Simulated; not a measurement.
**How CaSe (Fm-3m) expands on warming**

Wanted: α(T), C_P(T) and B(T) of CaSe in the quasi-harmonic approximation.

What experiment has found for this phase:
- heat capacity C_P per formula unit 48.1 J/mol/K near room temperature (given in “High-Throughput Prediction of Finite-Temperature Properties using the Quasi-Harmonic Approximation”, 2016, arXiv:1603.06924)

Calculated with an electronic-structure code; DFT LDA, scalar-relativistic, plane waves, PAW.

The database entry behind the starting cell differs from later determinations by our own check (0.1 to 0.3 % short, probably kX units), so it need not match the best structure at ambient conditions.

## (1) Set-up

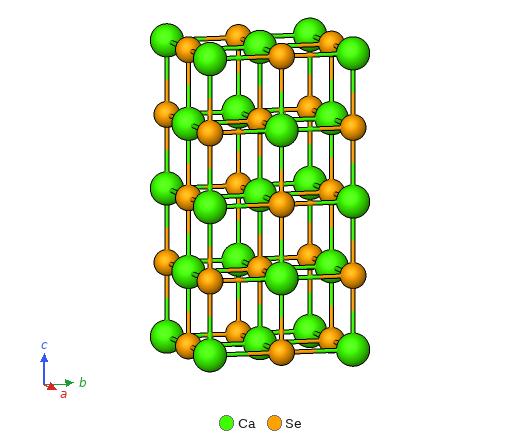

The starting structure, seen slightly off an axis (calcium green, selenium orange). 1×1×2 cells are drawn. This picture shows the conventional cell, with its axes. Some periodic images of atoms are drawn too.

## (2) A first coarse run

Before spending time, one coarse run tells the gap and the pressure of the starting cell.

Input file input.yaml:

```yaml
crystal:
  lattice:
    - [0.0, 2.956, 2.956]
    - [2.956, 0.0, 2.956]
    - [2.956, 2.956, 0.0]
  atoms:
    - { symbol: Ca, position: [0.0, 0.0, 0.0] }
    - { symbol: Se, position: [0.5, 0.5, 0.5] }
kpoints:
  mp_grid: { grid: [6, 6, 6] }
hamiltonian:
  xc: lda
scf:
  occupations: { method: gaussian, width: 0.1 }
  lower_state_search: "off"
output:
  forces: true
  stress: true
  eigenvalues: true
```

The run is started by

```bash
$ dft run input.yaml --threads 4 --pin off --max-ram 16384MiB --backend cpu --events-out ev --progress --plain --runs-dir out
```

Numbers of over 12 decimals in the logs are rounded to 6 here.

Log:

```text
Engine: dft, aarch64-unknown-linux-gnu
Pseudopotentials: kind: paw
Pseudopotential: Ca, paw, valence charge 10, recommended cutoff 420 eV (normal), Ca.paw
Pseudopotential: Se, paw, valence charge 16, recommended cutoff 420 eV (normal), Se.paw
Functional definition: SPW92
  exchange = slater_x
  correlation = pw_c
Crystal: 2 atoms, lattice volume = 51.659 Å³
Basis set: ecut = 420 eV, 965 PW (Γ)
Bands: 17, of which v1, the nominal top of the filled ones, is band 13 counted from 1 (12 counted from 0)
Symmetry: 48 space group operations
Space group: Fm-3m (ITA 225), of the structure as read, at distance tolerance 3.7e-5 Å
k-points: 16 of 216
Non-local potential: Ca, projectors of the file, l = 0: 3, l = 1: 2, l = 2: 2
Non-local potential: Se, projectors of the file, l = 0: 2, l = 1: 2, l = 2: 3, l = 3: 1
PAW form: soft (Blöchl's): semilocal exchange-correlation on the pseudo side does not see the compensation charge
PAW frozen core: Ca, regenerated for the run's functional, and the local potential with it (the file was generated under x = pbe(κ = 0.804, μ = 0.219515), c = pbe(β = 0.066725))
PAW frozen core: Se, regenerated for the run's functional, and the local potential with it (the file was generated under x = pbe(κ = 0.804, μ = 0.219515), c = pbe(β = 0.066725))
PAW one-centre angular grid: Ca, 110 points (default); XC on 64 Gauss nodes
PAW one-centre angular grid: Se, 590 points (default); XC on 64 Gauss nodes
Initial density: superposition of atomic densities (neutral atoms: chi_scale 0, normalization atom), corrected by the library's trained network
Initial wavefunctions: pseudopotential atomic-orbital guess
Functional: x = slater, c = lda
SCF iter   1: F=—  HF=-7160.060365 eV  |F-HF|=—  |Δ(HF+E_count)|=         —  Δρ=4.73e-3  dr2=6.12e-3  ethr=1.77e-3  ⟨swp⟩=6.4  Hψ=1504  notcnv=0
preconditioner: auto → none  [insulator: Δε(μ)=1.859 eV  Ē_g=8.808 eV  σ=0.100 eV  W_gap=1.00  n_scr=14 (ndim 8)  ℏωp=14.6 eV  f_vac=0.000  D(μ)=0.00/eV (n_scr^D=0)  ε∞_Penn≈3.8]
SCF iter   2: F=—  HF=-7160.059052 eV  |F-HF|=—  |Δ(HF+E_count)|=   1.31e-3  Δρ=2.25e-3  dr2=1.21e-3  ethr=2.35e-5  ⟨swp⟩=2.2  Hψ=525  notcnv=0
SCF iter   3: F=—  HF=-7160.058947 eV  |F-HF|=—  |Δ(HF+E_count)|=   1.05e-4  Δρ=4.55e-4  dr2=9.40e-5  ethr=4.66e-6  ⟨swp⟩=1.9  Hψ=312  notcnv=0
SCF iter   4: F=—  HF=-7160.058917 eV  |F-HF|=—  |Δ(HF+E_count)|=   3.05e-5  Δρ=1.10e-4  dr2=9.56e-6  ethr=3.61e-7  ⟨swp⟩=2.0  Hψ=384  notcnv=0
iter 5 did not close the SCF: its close was put off for the readings that it lacked (scf_convergence_deferred on its scf_iter line)
SCF iter   5: F=-7160.058913 eV  HF=-7160.058913 eV  |F-HF|=7.81e-8  |Δ(HF+E_count)|=   3.60e-6  Δρ=1.51e-5  dr2=8.15e-8  ethr=3.68e-8  ⟨swp⟩=2.0  Hψ=480  notcnv=0
SCF iter   6: F=-7160.058913 eV  HF=-7160.058913 eV  |F-HF|=1.74e-9  |Δ(HF+E_count)|=   3.13e-8  Δρ=4.93e-6  dr2=5.67e-9  ethr=3.13e-10  ⟨swp⟩=2.0  Hψ=1024  notcnv=0
SCF 1 converged in 6 iterations: F = -7160.058913 eV  dr2 = 5.67e-9
  greatest PAW one-centre occupation: 1.000 electrons in one spin orbital (limit 2), on the Se atom at site 1 (counted from 0), in its partial waves of l = 2
SCF converged after 6 iterations
Free energy (F): -7160.058913 eV
Harris-Foulkes:  -7160.058913 eV  (|F-HF|=1.74e-9)
Internal energy: -7160.058913 eV  (E = F + TS)
E sigma→0 (E₀):  -7160.058913 eV
Fermi energy:    7.765894 eV
--- Per-component energies (eV) ---
  E_band       = -518.343011
  E_kinetic    = 398.241552
  E_local      = -3212.848235  (includes V_loc(G=0)·N_el)
  E_nonlocal   = -523.252837
  E_hartree    = 1470.634146
  E_xc         = -240.284017
  E_vxc        = -270.432133  (∫ρ·V_xc dr)
  E_paw        = -2642.615095  (= ΣΔE_a)
  E_vpaw       = 148.678294  (= ΣTr[D̂ρ^β])
  E_aug_tail   = -0.000603  (compensation charges beyond the density's cutoff)
  E_ewald      = -2412.434353
  E_core_change = 2.500528  (= ΣΔE_core)
  E_smearing   = -0.000000  (= −TS)
  E_closure    = -0.000000  (closes the sum)
  Σ components = -7160.058913   (vs F -7160.058913, Δ=0.00e0)
--- Forces (eV/Å), atoms counted from 1 ---
  atom   1  Ca    -0.00000000     0.00000000     0.00000000
  atom   2  Se     0.00000000    -0.00000000     0.00000000
  max |Σ_I F_I| component: 1.61e-29 eV/Å
--- Stress (GPa, compression-positive) ---
       -3.111906       0.000000       0.000000
        0.000000      -3.111906      -0.000000
        0.000000       0.000000      -3.111906
  P = ⅓ Tr σ = -3.1119 GPa (-31.119 kbar)
--- Band table (eV; the first three rows and the last of 16) ---
  k-point 0: bands = [... 9 lower, -5.0445, 6.8285, 6.8285, 6.8285, 9.9224, 10.3836, 10.3836, 10.3836]
  k-point 1: bands = [... 9 lower, -4.8834, 5.6024, 6.4279, 6.4279, 10.2861, 10.7422, 10.7422, 11.4574]
  k-point 2: bands = [... 9 lower, -4.5351, 4.0906, 5.8405, 5.8405, 10.6135, 11.5642, 11.5642, 12.7708]
  k-point 15: bands = [... 9 lower, -4.4013, 4.5196, 5.2261, 5.2880, 10.0089, 11.8676, 12.0332, 12.5109]
```

The job ended after 1.4 s (4 threads of Arm Neoverse V1, shared host; peak memory 0.32 GiB; 1.9 s of CPU time).

Reading the cycles: dr2 is the Hartree energy of the density residual (eV), the measure of convergence; HF is the Harris–Foulkes estimate of the energy, which meets the free energy F at convergence.

This step gave:

```
pressure          : -3.112 GPa
gap on the k-mesh : 1.875 eV
volume per atom   : 25.83 Å³/atom
```

The start is under -3.1 GPa at this level and looks like an insulator or semiconductor on this mesh.

## (3) Finding the static equilibrium

Phonons are second derivatives about a minimum, so cell and atoms are relaxed first, inside the symmetry of the start.

input.yaml, the sections that differ from step 2:

```yaml
kpoints:
  mp_grid: { grid: [8, 8, 8] }
scf:
  occupations: { method: gaussian, width: 0.02 }
  lower_state_search: "off"
output:
  forces: true
  stress: true
  eigenvalues: true
  write_density: true
  write_potential: true
  elf: true
  volumetric_format: npy
relax:
  adjacent_minimum: "off"
  f_tol: 0.005
  max_steps: 80
  cell: { stress_tol: 0.05 }
# crystal, hamiltonian: as in step 2
```

Log:

```text
[...]
Crystal: 2 atoms, lattice volume = 51.659 Å³
Basis set: ecut = 420 eV, 965 PW (Γ)
Bands: 17, of which v1, the nominal top of the filled ones, is band 13 counted from 1 (12 counted from 0)
Symmetry: 48 space group operations
[...]
k-points: 29 of 512
[...]
SCF iter   1: F=—  HF=-7160.061413 eV  |F-HF|=—  |Δ(HF+E_count)|=         —  Δρ=4.73e-3  dr2=6.13e-3  ethr=1.77e-3  ⟨swp⟩=7.2  Hψ=2934  notcnv=0
[...]
SCF iter   6: F=-7160.059937 eV  HF=-7160.059937 eV  |F-HF|=2.61e-9  |Δ(HF+E_count)|=   2.13e-8  Δρ=5.30e-6  dr2=6.88e-9  ethr=2.83e-10  ⟨swp⟩=5.1  Hψ=2808  notcnv=0
SCF 1 converged in 6 iterations: F = -7160.059937 eV  dr2 = 6.88e-9
[...]
relax step   1: F+E_penalty+E_count = -7160.05993675 eV  Δ(F+E_penalty+E_count) = +0.000e0 eV  max|allowed force component| = 5.423e-31 eV/Å  Δτ_max = 0.0000 Å  P = -3.122 GPa  Ω = 51.659 Å³  (6 SCF iters, dr2 threshold 1.00e-7 eV, accepted)
Crystal: 2 atoms, lattice volume = 47.372 Å³
Basis set: ecut = 420 eV, 941 PW (Γ)
[...]
iter 1 solved again at ethr=7.56e-5 eV; its pass at ethr=3.10e-3 eV (dr2=1.96e-2 eV) is discarded
[...]
SCF iter   6: F=-7160.086881 eV  HF=-7160.086881 eV  |F-HF|=4.43e-10  |Δ(HF+E_count)|=   4.55e-8  Δρ=1.54e-6  dr2=1.04e-9  ethr=4.21e-10  ⟨swp⟩=4.7  Hψ=2659  notcnv=0
SCF 2 converged in 6 iterations: F = -7160.086881 eV  dr2 = 1.04e-9
relax step   2: F+E_penalty+E_count = -7160.08688073 eV  Δ(F+E_penalty+E_count) = -2.694e-2 eV  max|allowed force component| = 6.409e-31 eV/Å  Δτ_max = 0.0000 Å  P = +1.487 GPa  Ω = 47.372 Å³  energy of the carried Pulay correction = +4.102e-4 eV  (6 SCF iters, dr2 threshold 2.00e-7 eV, accepted)
Crystal: 2 atoms, lattice volume = 48.675 Å³
[...]
SCF iter   5: F=-7160.092071 eV  HF=-7160.092071 eV  |F-HF|=4.13e-9  |Δ(HF+E_count)|=   5.11e-7  Δρ=8.63e-6  dr2=1.38e-8  ethr=7.69e-10  ⟨swp⟩=9.1  Hψ=4228  notcnv=0
SCF 3 converged in 5 iterations: F = -7160.092071 eV  dr2 = 1.38e-8
relax step   3: F+E_penalty+E_count = -7160.09207059 eV  Δ(F+E_penalty+E_count) = -5.190e-3 eV  max|allowed force component| = 3.739e-31 eV/Å  Δτ_max = 0.0000 Å  P = -0.142 GPa  Ω = 48.675 Å³  energy of the carried Pulay correction = +2.818e-4 eV  (5 SCF iters, dr2 threshold 2.00e-7 eV, accepted)
[...]
relax step   4: F+E_penalty+E_count = -7160.09213522 eV  Δ(F+E_penalty+E_count) = -6.463e-5 eV  max|allowed force component| = 5.654e-30 eV/Å  Δτ_max = 0.0000 Å  P = -0.005 GPa  Ω = 48.559 Å³  energy of the carried Pulay correction = +2.931e-4 eV  (4 SCF iters, dr2 threshold 5.01e-8 eV, accepted)
[...]
SCF iter   1: F=—  HF=-7160.091857 eV  |F-HF|=—  |Δ(HF+E_count)|=         —  Δρ=4.14e-5  dr2=1.21e-7  ethr=3.85e-7  ⟨swp⟩=2.3  Hψ=3959  notcnv=0
eigensolver tolerance schedule: the retry pair's looser diagonalisation over-reported the residual by 829.79 of it (diagonalisation noise at 0.11 of the residual, at the tolerance the schedule requests for it); recorded, not acted on — ethr = c·dr2/N_el stays at c = 1.0e-1
[...]
SCF iter   2: F=—  HF=-7160.091854 eV  |F-HF|=—  |Δ(HF+E_count)|=   2.31e-6  Δρ=2.19e-5  dr2=4.88e-8  ethr=4.64e-10  ⟨swp⟩=2.0  Hψ=871  notcnv=0
[...]
SCF iter   5: F=-7160.091855 eV  HF=-7160.091855 eV  |F-HF|=9.09e-13  |Δ(HF+E_count)|=  4.82e-11  Δρ=1.96e-7  dr2=5.54e-12  ethr=1.00e-12  ⟨swp⟩=4.0  Hψ=2352  notcnv=0
SCF 5 converged in 5 iterations: F = -7160.091855 eV  dr2 = 5.54e-12
relax step   5: F+E_penalty+E_count = -7160.09185451 eV  Δ(F+E_penalty+E_count) = +2.807e-4 eV  max|allowed force component| = 3.155e-30 eV/Å  Δτ_max = 0.0000 Å  P = -0.007 GPa  Ω = 48.559 Å³  stress off target by 6.78e-3 GPa  SCF on the basis re-selected at this cell (its energy is not comparable with the rows above)  (5 SCF iters)
basis re-selected at this cell: Δ(F+E_penalty+E_count) = +2.807e-4 eV, ΔP = -0.001 GPa vs the last step (what re-selecting the basis moved, of the pressure what is left beyond the Pulay correction that the steps carried, after the strain that the cell walked since its last selection, with what the two solves' SCF thresholds leave and, on support functions, any second-order correction that the steps lacked; it is no m [...]
SCF converged after 5 iterations
Free energy (F): -7160.091855 eV
[...]
Internal energy: -7160.091855 eV  (E = F + TS)
E sigma→0 (E₀):  -7160.091855 eV
Fermi energy:    8.424694 eV
[...]
--- Stress (GPa, compression-positive) ---
       -0.006782      -0.000000      -0.000000
       -0.000000      -0.006782      -0.000000
       -0.000000      -0.000000      -0.006782
  P = ⅓ Tr σ = -0.0068 GPa (-0.068 kbar)
--- Band table (eV; the first three rows and the last of 29) ---
  k-point 0: bands = [... 9 lower, -4.5289, 7.5670, 7.5670, 7.5670, 11.0083, 11.0904, 11.0904, 11.0904]
  k-point 1: bands = [... 9 lower, -4.4191, 6.7222, 7.2846, 7.2846, 11.0628, 11.3229, 11.3229, 11.9909]
  k-point 2: bands = [... 9 lower, -4.1400, 5.3779, 6.7584, 6.7584, 11.1725, 11.8860, 11.8860, 13.3284]
  k-point 28: bands = [... 9 lower, -3.7646, 5.4153, 5.4153, 5.7160, 11.8761, 11.8761, 12.8477, 13.4152]
--- Relaxed structure (4 steps of the walk, 4 accepted, 1 SCFs on fresh bases) ---
  F+E_penalty+E_count = -7160.09185451 eV   max|allowed force component| = 3.155e-30 eV/Å   (the final SCF, on the basis selected at the relaxed cell)
  cell:  # Å, volume = 48.5588 Å³
    - [0, 2.895649, 2.895649]
    - [2.895649, 0, 2.895649]
    - [2.895649, 2.895649, 0]
  atoms:
    - { symbol: Ca, position: [0, 0, 0] }
    - { symbol: Se, position: [0.500000, 0.500000, 0.500000] }
```

Run time: 2.7 s. Hardware: 4 threads; peak memory 0.37 GiB.

Step by step:

| step | energy less that of the first step (eV) | largest force component (eV/Å) | pressure (GPa) | volume (Å³) |
| --- | --- | --- | --- | --- |
| 1 | 0.0000 | 0.0000 | -3.12 | 51.66 |
| 2 | -0.0269 | 0.0000 | 1.49 | 47.37 |
| 3 | -0.0321 | 0.0000 | -0.14 | 48.67 |
| 4 | -0.0322 | 0.0000 | -0.01 | 48.56 |
| 5* | -0.0319 | 0.0000 | -0.01 | 48.56 |

Relaxation steps marked * repeat the geometry before them on a plane-wave basis chosen anew for their cell, so energy and pressure can jump there.

The run keeps the 48 symmetry operations that it works with, so distortions that break them were not tested.

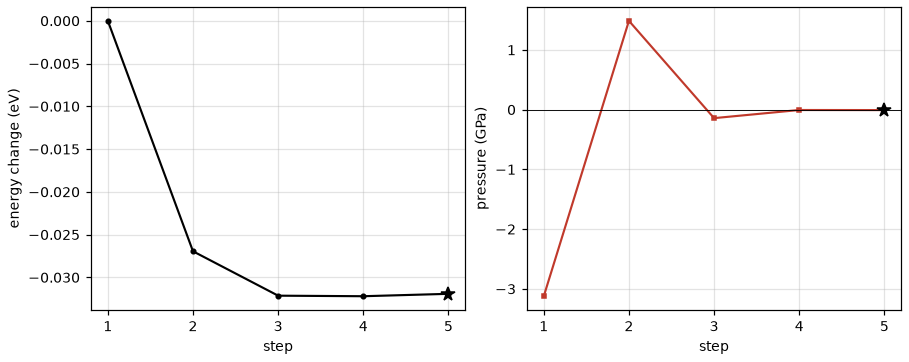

Energy and pressure along the relaxation. Stars mark steps on a basis chosen anew.

| conventional cell, symmetrised | before | after | change |
| --- | --- | --- | --- |
| a (Å) | 5.912 | 5.791 | -2.0 % |
| b (Å) | 5.912 | 5.791 | -2.0 % |
| c (Å) | 5.912 | 5.791 | -2.0 % |
| volume (Å³/atom) | 25.83 | 24.28 | -6.0 % |

Final coordinates:

```cif
data_structure
_symmetry_space_group_name_H-M 'P 1'
_symmetry_Int_Tables_number 1
_cell_length_a 4.0951
_cell_length_b 4.0951
_cell_length_c 4.0951
_cell_angle_alpha 60.000
_cell_angle_beta 60.000
_cell_angle_gamma 60.000
_cell_volume 48.56
loop_
_atom_site_label
_atom_site_type_symbol
_atom_site_fract_x
_atom_site_fract_y
_atom_site_fract_z
_atom_site_occupancy
Ca1 Ca 0.00000 0.00000 0.00000 1
Se2 Se 0.50000 0.50000 0.50000 1
```

Numbers from this step:

- pressure: -0.006782 GPa
- gap on the k-mesh: 1.715 eV
- volume per atom: 24.28 Å³/atom

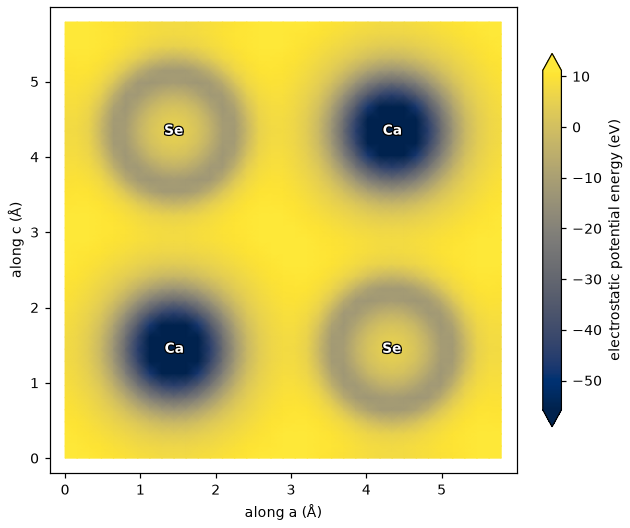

Electrostatic potential energy in the ac plane of the conventional cell at fractional y = 0.000, with atoms of Ca and Se within 0.2 Å of it. With pseudopotentials it is smooth inside the atoms' cores, unlike the true potential. The map starts off the cell's origin, so that atoms lie inside it.

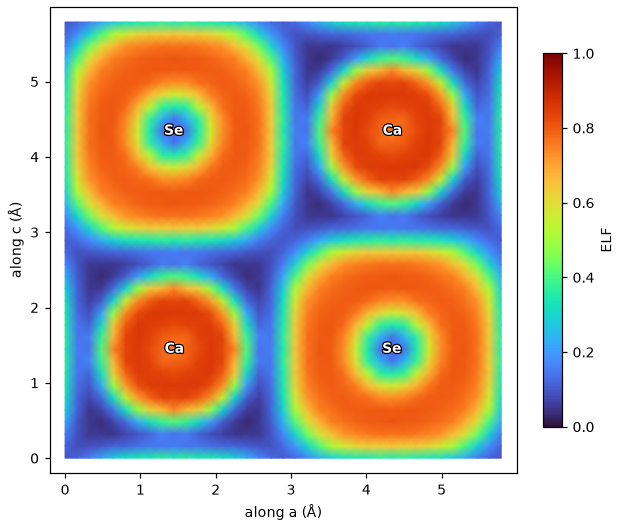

ELF in the ac plane of the conventional cell at fractional y = 0.000, with atoms of Ca and Se within 0.2 Å of it. It is the smooth field of the valence electrons, not physical close to the nuclei. The map starts off the cell's origin, so that atoms lie inside it.

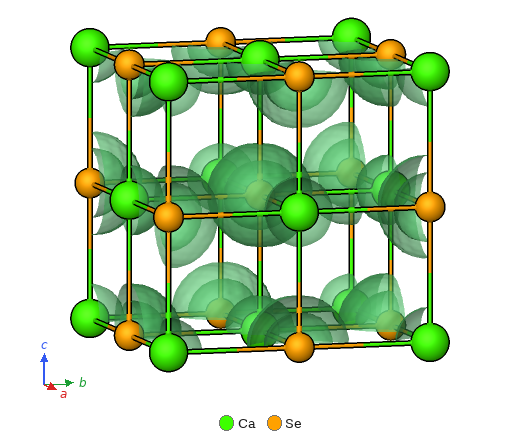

Surface of ELF = 0.78.

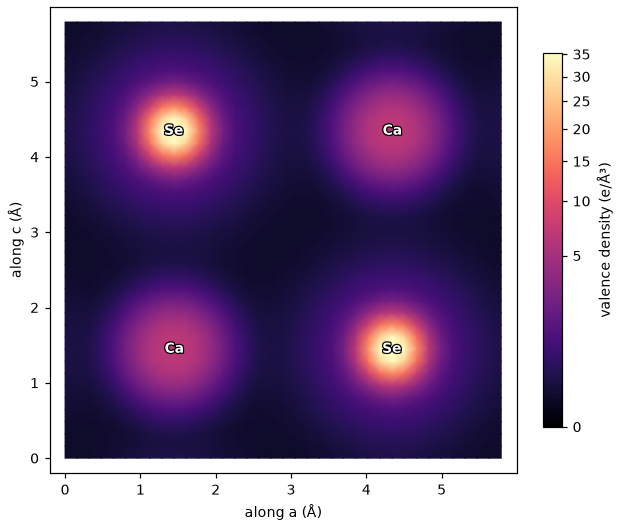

Valence density in the ac plane of the conventional cell at fractional y = 0.000, with atoms of Ca and Se within 0.2 Å of it. It is the smooth field of the valence electrons, not physical close to the nuclei. The map starts off the cell's origin, so that atoms lie inside it. The colour scale is stretched toward low values.

The relaxation ends with a pressure of -0.01 GPa.

(Part 1 of 3 ends here.)

[Logs are printed without paths, hosts, clocks, repeated set-up lines and the standing remarks that a program may print on its own settings, such as how far it seeks lower states.]

[Hosts, paths, dates, database ids (printed as entryN), source tags and the programs' standing remarks are cut or masked in the printed files.]

[A step with changed settings may run another functional than the one named; its input shows which.]
